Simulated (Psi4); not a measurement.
# I2 (iodine): r2SCAN/def2-TZVPP (core potential, sweep point 4)

What is the vertical electron affinity of I2 (iodine) at r2SCAN/def2-TZVPP (core potential, sweep point 4)? 

The results are computed with Psi4 1.11.

**Experimental background.**

Time-resolved x-ray scattering from vapour at about 373 K and 50 Torr, pumped at 520 nm, gives an I–I separation of $2.3 \pm 0.4$ Å at the start of dissociation, against a known value quoted as 2.666 Å [1]. For the excited B state the same experiment gives an equilibrium separation of $3.7 \pm 0.1$ Å, in line with the range of about 3.6–3.8 Å expected for the vibrational levels involved [1]. This is not the potential minimum, which lies near 3.0 Å. The B-state beat appears at an angular frequency of $11.6 \pm 1.1$ rad/ps [1], or roughly 60 cm$^{-1}$, about half the harmonic wavenumber of that state.

Emission bands from a discharge have a mean spacing of 210 cm$^{-1}$, matching an earlier ground-state vibrational interval [2]. This is an anharmonic spacing, not the harmonic wavenumber; anharmonicity puts even the fundamental about 1 cm$^{-1}$ below the harmonic value.

Two B–X lines, measured against a frequency comb and corrected for pressure and power shifts, have $a_1$ hyperfine components at $576\,280\,542\,700.5$ kHz for P(34) 39-0 and $576\,292\,529\,065.3$ kHz for R(36) 39-0, each known to about 5 kHz [4]. Because they end on $v'=39$, they lie roughly 0.4 eV above the energy between the two potential minima.

Hyperfine fits give the iodine quadrupole coupling as a difference, $\Delta eQq$, B state minus X state:

- R(37) 16-1: $1935.034 \pm 0.002$ MHz [3]
- P(33) 16-1: $1935.059 \pm 0.003$ MHz [3]
- R(101) 17-1: $1933.277 \pm 0.002$ MHz [3]
- P(131) 18-1: $1931.596 \pm 0.003$ MHz [3]
- P(34) 39-0: $1898.753 \pm 0.003$ MHz [4]
- R(36) 39-0: $1898.719 \pm 0.004$ MHz [4]

These belong to different rovibrational levels, so their spread is not experimental scatter. The corresponding difference in the scalar spin–spin constant is $-9.1 \pm 0.2$ kHz for P(34) 39-0 [4].

Sources

[1] "Characterizing dissociative motion in time-resolved x-ray scattering from gas-phase diatomic molecules" (2019, arXiv:1902.01972)
[2] "Description and Analysis of the First Spectrum of Iodine" (1959, doi:10.6028/Jres.063A.001)
[3] "Absolute frequency measurements and hyperfine structures of the molecular iodine transitions at 578 nm" (2016, arXiv:1603.07416)
[4] "Measurement of transition frequencies and hyperfine constants of molecular iodine at 520.2 nm" (2024, arXiv:2409.16522)

This is context; the session makes no direct comparison.

## 1. Starting point

I2 has 2 atoms, charge 0, and is taken as a singlet. SMILES: `II`. Geometry: relaxed at GFN2-xTB.

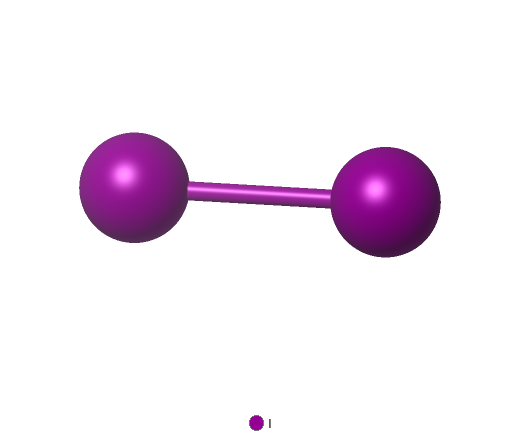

The structure, seen from a chosen angle (iodine purple).

## 2. The energy at r2SCAN/def2-TZVPP (core potential, sweep point 4)

input.inp reads:

```
memory 1600 MB

molecule {
  I      0.000000     0.000000     0.000000
  I      0.000000     0.000000     2.665010
  symmetry c1
}

set basis def2-TZVPP
set puream true
set scf_type pk
set dft_radial_points 99
set dft_spherical_points 590

energy_value, wavefunction = energy("r2scan", return_wfn=True)
```

Command:

```
$ psi4 -n 1 input.inp input.out
```

input.out:

```text
[...]
    !!!  WARNING: ECP capability is in beta. Please check occupations closely.  !!!
[...]
  Running in c1 symmetry.
[...]
  Nuclear repulsion =  124.103007744342420
[...]
  Multiplicity = 1
[...]
  Nalpha       = 25
  Nbeta        = 25
[...]
    Number of basis functions: 100
[...]
   @RKS iter   1:  -595.33513247365397   -4.19259e+00   9.92308e-03 DIIS/ADIIS
[...]
   @RKS iter   7:  -595.66345832437116   -1.59124e-07   1.54359e-07 DIIS
[...]
    Orbital Energies [Eh]
    ---------------------
    Doubly Occupied:
       1A     -6.812842     2A     -6.812839     3A     -4.837347
       4A     -4.837163     5A     -4.820378     6A     -4.820378
       7A     -4.820366     8A     -4.820366     9A     -1.889871
      10A     -1.885113    11A     -1.883167    12A     -1.883167
      13A     -1.881822    14A     -1.881822    15A     -1.869003
      16A     -1.869002    17A     -1.868882    18A     -1.868881
      19A     -0.721945    20A     -0.634939    21A     -0.367019
      22A     -0.301724    23A     -0.301724    24A     -0.239270
      25A     -0.239270
[...]
  @RKS Final Energy:  -595.66345832437116
   => Energetics <=
    Nuclear Repulsion Energy =            124.1030077443424204
    One-Electron Energy =               -1283.2367142670991598
    Two-Electron Energy =                 608.1565637115033951
    DFT Exchange-Correlation Energy =     -44.6863155131178402
    Empirical Dispersion Energy =           0.0000000000000000
    VV10 Nonlocal Energy =                  0.0000000000000000
    Total Energy =                       -595.6634583243711631
[...]
 Multipole Moments:
 ------------------------------------------------------------------------------------
     Multipole            Electronic (a.u.)      Nuclear  (a.u.)        Total (a.u.)
 ------------------------------------------------------------------------------------
 L = 1.  Multiply by 2.5417464519 to convert [e a0] to [Debye]
 Dipole X            :         -0.0000000            0.0000000           -0.0000000
 Dipole Y            :         -0.0000000            0.0000000           -0.0000000
 Dipole Z            :         -0.0000000            0.0000000           -0.0000000
 Magnitude           :                                                    0.0000000
[...]
```

It took 6.6 s on 1 thread of Intel Xeon 6975P-C (Granite Rapids), shared host; peak memory 0.69 GiB.

## 3. The doublet anion, same level

input.in reads:

```
memory 1.6 GB

molecule {
  -1 2
  I      0.000000     0.000000     0.000000
  I      0.000000     0.000000     2.665010
  symmetry c1
}

set globals {
  basis                def2-TZVPP
  reference            uks
  puream               true
  scf_type             pk
  dft_radial_points    99
  dft_spherical_points 590
  maxiter              150
}

energy("r2scan")
```

Command:

```
$ psi4 input.in input.out -n 1
```

input.out:

```text
[...]
    !!!  WARNING: ECP capability is in beta. Please check occupations closely.  !!!
[...]
  Running in c1 symmetry.
[...]
  Nuclear repulsion =  124.103007744342420
[...]
  Multiplicity = 2
[...]
  Nalpha       = 26
  Nbeta        = 25
[...]
    Number of basis functions: 100
[...]
   @UKS iter   1:  -595.19435904648446   -4.05182e+00   1.15478e-02 DIIS/ADIIS
[...]
   @UKS iter   8:  -595.72757691473726   -2.11691e-08   3.37697e-07 DIIS
[...]
   @S^2 Observed:                7.539715512E-01
[...]
    Orbital Energies [Eh]
    ---------------------
    Alpha Occupied:
       1A     -6.577177     2A     -6.577174     3A     -4.596755
       4A     -4.596575     5A     -4.587325     6A     -4.587325
       7A     -4.587314     8A     -4.587314     9A     -1.651623
      10A     -1.646891    11A     -1.646882    12A     -1.646882
      13A     -1.645527    14A     -1.645527    15A     -1.638204
      16A     -1.638203    17A     -1.638082    18A     -1.638081
      19A     -0.502106    20A     -0.419310    21A     -0.150952
      22A     -0.094369    23A     -0.094369    24A     -0.033868
      25A     -0.033868    26A      0.031542
    Alpha Virtual:
[...]
  @UKS Final Energy:  -595.72757691473726
   => Energetics <=
    Nuclear Repulsion Energy =            124.1030077443424204
    One-Electron Energy =               -1294.7543000100802146
    Two-Electron Energy =                 619.8791431248613435
    DFT Exchange-Correlation Energy =     -44.9554277738607908
    Empirical Dispersion Energy =           0.0000000000000000
    VV10 Nonlocal Energy =                  0.0000000000000000
    Total Energy =                       -595.7275769147372557
[...]
 Multipole Moments:
 ------------------------------------------------------------------------------------
     Multipole            Electronic (a.u.)      Nuclear  (a.u.)        Total (a.u.)
 ------------------------------------------------------------------------------------
 L = 1.  Multiply by 2.5417464519 to convert [e a0] to [Debye]
 Dipole X            :         -0.0000000            0.0000000           -0.0000000
 Dipole Y            :          0.0000000            0.0000000            0.0000000
 Dipole Z            :         -0.0000000            0.0000000           -0.0000000
 Magnitude           :                                                    0.0000000
[...]
```

Wall time 9 s (1 thread of Intel Xeon 6975P-C (Granite Rapids), shared host); peak memory 0.68 GiB.

## 4. Results

At r2SCAN/def2-TZVPP (core potential, sweep point 4):

```
                                         quantity          value
                         singlet I2: total energy  -595.66346 Eh
                        singlet I2: dipole moment         0.00 D
                          singlet I2: HOMO energy       -6.51 eV
                          singlet I2: LUMO energy       -4.36 eV
                        singlet I2: HOMO–LUMO gap        2.15 eV
                      doublet anion: total energy  -595.72758 Eh
doublet anion: HOMO energy (highest over α and β)        0.86 eV
 doublet anion: LUMO energy (lowest over α and β)        2.06 eV
                              doublet anion: ⟨S²⟩          0.754
vertical electron affinity (to the doublet anion)       1.745 eV
```

At fixed nuclei the extra electron is bound by 1.74 eV (40 kcal/mol). The HOMO (doublet anion) lies at positive energy, 0.86 eV, as semi-local functionals often give for anions; only total energies tell whether the electron is bound.
